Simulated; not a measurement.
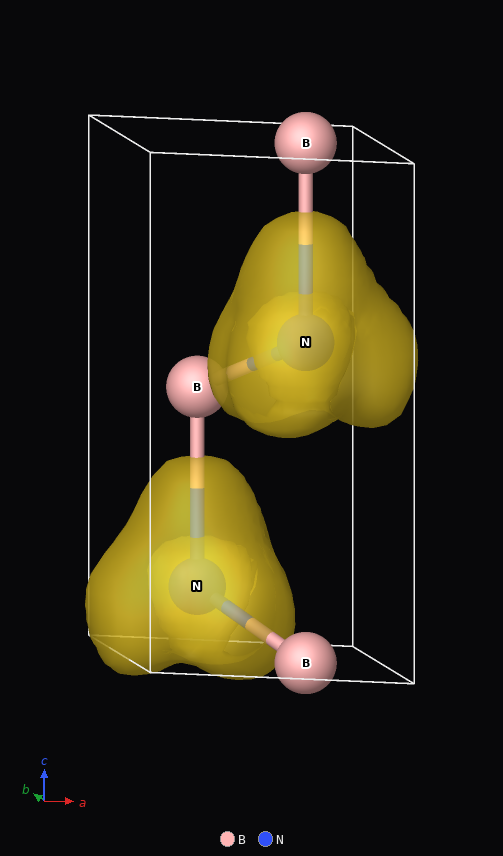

Figure 1: BN. Isosurface of the ELF at 0.7 (yellow), seen slightly off an axis. Core shells and regions of very low density are left out. Sticks mark near contacts.

Space group P6₃mc; a structure from a database of computed crystals, not necessarily the ambient phase; changed on purpose from its base cell (shift of B1 along [0 0 1], its symmetry partners moved alike: +0.037 A in the relaxed cell; c/a of the conventional cell at fixed volume 1.9028); computed pressure about 14 GPa in this cell.

Method: DFT LDA, scalar-relativistic, plane waves, PAW.

In a PAW calculation such maps are meaningful between the atoms, not at the nuclei.

Identify the bonds, lone pairs and shells in this picture.

Answer. At this value the surface marks out two regions on N in which the atom's valence shell and bonds are merged, counted in one cell of 4 atoms. Regions shared between cells count once.

Values along the shortest contacts:
B–N (1.49 Å): the ELF peaks at about 0.95 between the atoms; a polar covalent bond.

Metal or insulator at this level of theory?

Answer. It is gapped, with a Kohn–Sham gap of 4.2 eV on the k-point mesh, an upper bound to the gap of this method.

Run time: the LDA single point behind this (4 atoms in its input) took 6 s of wall time on one thread of Arm Neoverse N1, with a peak memory of 0.3 GiB. Launch command: `dft run input.yaml --threads 1 --pin off --max-ram 2048MiB --backend cpu --events-out ev --progress --plain --runs-dir out`. The host was shared with other jobs. The program was a development build.
